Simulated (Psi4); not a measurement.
# C3H3NO (isoxazole): revPBE/def2-SVP

Aim: the vertical singlet–triplet gap of C3H3NO (isoxazole) at revPBE/def2-SVP, from 2 runs. 

Program for the calculation: Psi4 1.11.

**The experiment to reproduce.**

From NIST CCCBDB, for the gas: dipole moment 2.9 D.

How close the calculation comes is told below.

**1. The structure to begin with**

The species is C3H3NO (8 atoms), meant as a singlet with charge 0. SMILES: `c1cnoc1`. The shape is that of a PBE0-D4/def2-TZVP optimisation.

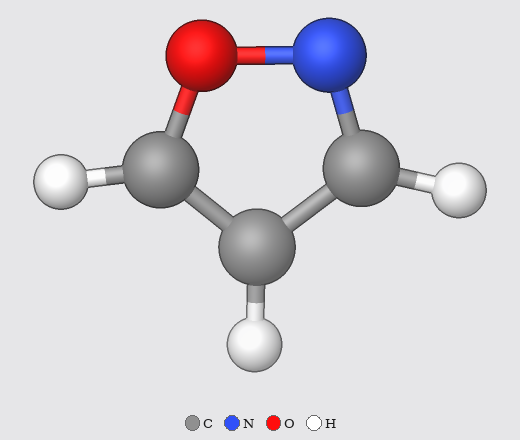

Viewed from a chosen angle; carbon grey, nitrogen blue, oxygen red, hydrogen white.

**2. The energy at revPBE/def2-SVP**

Contents of input.json:

```json
{
 "schema_name": "qcschema_input",
 "schema_version": 1,
 "molecule": {
  "schema_name": "qcschema_molecule",
  "schema_version": 2,
  "symbols": ["C", "C", "N", "O", "C", "H", "H", "H"],
  "geometry": [-0.84765555, 0.61212009, 1.04035092, 1.75818229, 0.00801244, 1.06848895, 2.49398495, -1.00476738, -1.05034757, 0.38134673, -1.10057649, -2.55190506, -1.57508672, -0.13929171, -1.29075853, -1.97797633, 1.45869849, 2.50422727, 3.12273463, 0.27750628, 2.56277098, -3.35552999, -0.11172061, -2.28282695],
  "molecular_charge": 0,
  "molecular_multiplicity": 1,
  "fix_symmetry": "c1"
 },
 "driver": "energy",
 "model": {
  "method": "revpbe",
  "basis": "def2-SVP"
 },
 "keywords": {
  "puream": true,
  "e_convergence": 1e-09,
  "d_convergence": 1e-08,
  "scf_type": "pk",
  "dft_radial_points": 99,
  "dft_spherical_points": 590
 }
}
```

Run with:

```console
$ psi4 --qcschema input.json -n 1 --memory 2200MB
```

stdout:

```text
[...]
  Running in c1 symmetry.
[...]
  Nuclear repulsion =  163.234937957522419
[...]
  Multiplicity = 1
[...]
  Nalpha       = 18
  Nbeta        = 18
[...]
    Number of basis functions: 85
[...]
   @RKS iter   1:  -245.49843929452987    1.57421e-01   8.47299e-03 DIIS/ADIIS
[...]
   @RKS iter  13:  -245.79244080030847   -5.40012e-13   1.38921e-09 DIIS
[...]
    Orbital Energies [Eh]
    ---------------------
    Doubly Occupied:
       1A    -18.862008     2A    -14.044888     3A     -9.972497
       4A     -9.940510     5A     -9.921212     6A     -1.064961
       7A     -0.790501     8A     -0.725815     9A     -0.575923
      10A     -0.533121    11A     -0.493718    12A     -0.429071
      13A     -0.410230    14A     -0.375445    15A     -0.345194
      16A     -0.272608    17A     -0.254520    18A     -0.242886
[...]
  @RKS Final Energy:  -245.79244080030847
   => Energetics <=
    Nuclear Repulsion Energy =            163.2349379575224191
    One-Electron Energy =                -655.9048154511483517
    Two-Electron Energy =                 279.6515441981287609
    DFT Exchange-Correlation Energy =     -32.7741075048113331
    Empirical Dispersion Energy =           0.0000000000000000
    VV10 Nonlocal Energy =                  0.0000000000000000
    Total Energy =                       -245.7924408003084693
[...]
 Multipole Moments:
 ------------------------------------------------------------------------------------
     Multipole            Electronic (a.u.)      Nuclear  (a.u.)        Total (a.u.)
 ------------------------------------------------------------------------------------
 L = 1.  Multiply by 2.5417464519 to convert [e a0] to [Debye]
 Dipole X            :          0.9733952           -1.7646053           -0.7912101
 Dipole Y            :         -0.9150090            1.3282206            0.4132116
 Dipole Z            :         -1.7302850            2.3020241            0.5717390
 Magnitude           :                                                    1.0600201
[...]
```

The result, in JSON:

```text
{
 "driver": "energy",
 "model": {
  "method": "revpbe",
  "basis": "def2-SVP"
 },
 "success": true,
 "return_result": -245.79244080030847,
 "properties": {
  "calcinfo_nbasis": 85,
  "calcinfo_nmo": 85,
  "calcinfo_nalpha": 18,
  "calcinfo_nbeta": 18,
  "calcinfo_natom": 8,
  "nuclear_repulsion_energy": 163.23493795752242,
  "return_energy": -245.79244080030847,
  "scf_one_electron_energy": -655.9048154511484,
  "scf_two_electron_energy": 279.65154419812876,
  "scf_xc_energy": -32.77410750481133,
  "scf_dipole_moment": [-0.7912100714113657, 0.4132115700409651, 0.5717390034034278],
  "scf_total_energy": -245.79244080030847,
  "scf_iterations": 13
 }
}
```

Run time: 22 s. Hardware: 1 thread of Intel Xeon Platinum 8259CL at 2.50GHz (Skylake/Cascade Lake), shared host; peak memory 1.3 GiB.

**3. The triplet: energy and gradient at U-revPBE/def2-SVP**

Contents of c3h3no.dat:

```
memory 2.2 GB

molecule m {
  0 3
  C     -0.84765555     0.61212009     1.04035092
  C      1.75818229     0.00801244     1.06848895
  N      2.49398495    -1.00476738    -1.05034757
  O      0.38134673    -1.10057649    -2.55190506
  C     -1.57508672    -0.13929171    -1.29075853
  H     -1.97797633     1.45869849     2.50422727
  H      3.12273463     0.27750628     2.56277098
  H     -3.35552999    -0.11172061    -2.28282695
  units bohr
  symmetry c1
}

set {
  basis                def2-SVP
  reference            uks
  puream               true
  e_convergence        1e-09
  d_convergence        1e-08
  scf_type             pk
  dft_radial_points    99
  dft_spherical_points 590
  maxiter              100
}

e, wfn = gradient("revpbe", return_wfn=True)
```

Run with:

```console
$ psi4 c3h3no.dat c3h3no.out -n 1
```

c3h3no.out:

```text
[...]
  Running in c1 symmetry.
[...]
  Nuclear repulsion =  163.234937957522419
[...]
  Multiplicity = 3
[...]
  Nalpha       = 19
  Nbeta        = 17
[...]
    Number of basis functions: 85
[...]
   @UKS iter   1:  -245.36716016520927    2.88700e-01   7.75029e-03 DIIS/ADIIS
[...]
   @UKS iter  18:  -245.62238419203496   -1.90425e-12   5.56443e-09 DIIS
[...]
   @S^2 Observed:                2.006916359E+00
[...]
    Orbital Energies [Eh]
    ---------------------
    Alpha Occupied:
       1A    -18.820112     2A    -14.055170     3A     -9.969260
       4A     -9.946262     5A     -9.936037     6A     -1.060957
       7A     -0.798918     8A     -0.744179     9A     -0.579827
      10A     -0.539697    11A     -0.497081    12A     -0.441049
      13A     -0.417232    14A     -0.381424    15A     -0.333163
      16A     -0.286733    17A     -0.276909    18A     -0.266311
      19A     -0.071237
    Alpha Virtual:
      20A     -0.007209    21A      0.051533    22A      0.065106
      23A      0.090531    24A      0.110033    25A      0.146101
[...]
  @UKS Final Energy:  -245.62238419203496
   => Energetics <=
    Nuclear Repulsion Energy =            163.2349379575224191
    One-Electron Energy =                -655.7756348684506520
    Two-Electron Energy =                 279.7564355450911080
    DFT Exchange-Correlation Energy =     -32.8381228261978535
    Empirical Dispersion Energy =           0.0000000000000000
    VV10 Nonlocal Energy =                  0.0000000000000000
    Total Energy =                       -245.6223841920349571
[...]
 Multipole Moments:
 ------------------------------------------------------------------------------------
     Multipole            Electronic (a.u.)      Nuclear  (a.u.)        Total (a.u.)
 ------------------------------------------------------------------------------------
 L = 1.  Multiply by 2.5417464519 to convert [e a0] to [Debye]
 Dipole X            :          0.9579830           -1.7646053           -0.8066223
 Dipole Y            :         -0.8563770            1.3282206            0.4718435
 Dipole Z            :         -1.5914206            2.3020241            0.7106035
 Magnitude           :                                                    1.1739817
[...]
  -Total Gradient:
     Atom            X                  Y                   Z
    ------   -----------------  -----------------  -----------------
       1       -0.073686564931    -0.019959500282    -0.094333843669
       2        0.057249546867    -0.049655438209    -0.091259306450
       3       -0.068053294270     0.035800733828     0.049828810158
       4        0.001315289422     0.031570504457     0.080511531053
       5        0.073131999759     0.011192630930     0.071859448259
       6        0.005941301478    -0.005687697633    -0.010821465730
       7       -0.006349579211    -0.002728955416    -0.010674701257
       8        0.010455561010    -0.000534928145     0.004885365815
[...]
```

Run time: 53 s. Hardware: 1 thread of Intel Xeon Platinum 8259CL at 2.50GHz (Skylake/Cascade Lake), shared host; peak memory 1.3 GiB.

**4. Summary of results**

At revPBE/def2-SVP:

| quantity | value |
| --- | --- |
| singlet: total energy | -245.79244 Eh |
| singlet: dipole moment | 2.69 D |
| singlet: HOMO energy | -6.61 eV |
| singlet: LUMO energy | -1.24 eV |
| singlet: HOMO–LUMO gap | 5.37 eV |
| triplet: total energy | -245.62238 Eh |
| triplet: dipole moment | 2.98 D |
| triplet: HOMO energy (highest over α and β) | -1.94 eV |
| triplet: ⟨S²⟩ | 2.007 |
| triplet: largest force on an atom | 6.240 eV/Å |
| vertical energy of the triplet above the singlet | 4.627 eV |

At this shape the triplet lies 4.63 eV (107 kcal/mol) above the singlet. At revPBE/def2-SVP: The measured dipole moment is 2.90 D (NIST CCCBDB); the computed value is 0.21 D (7 %) too low.
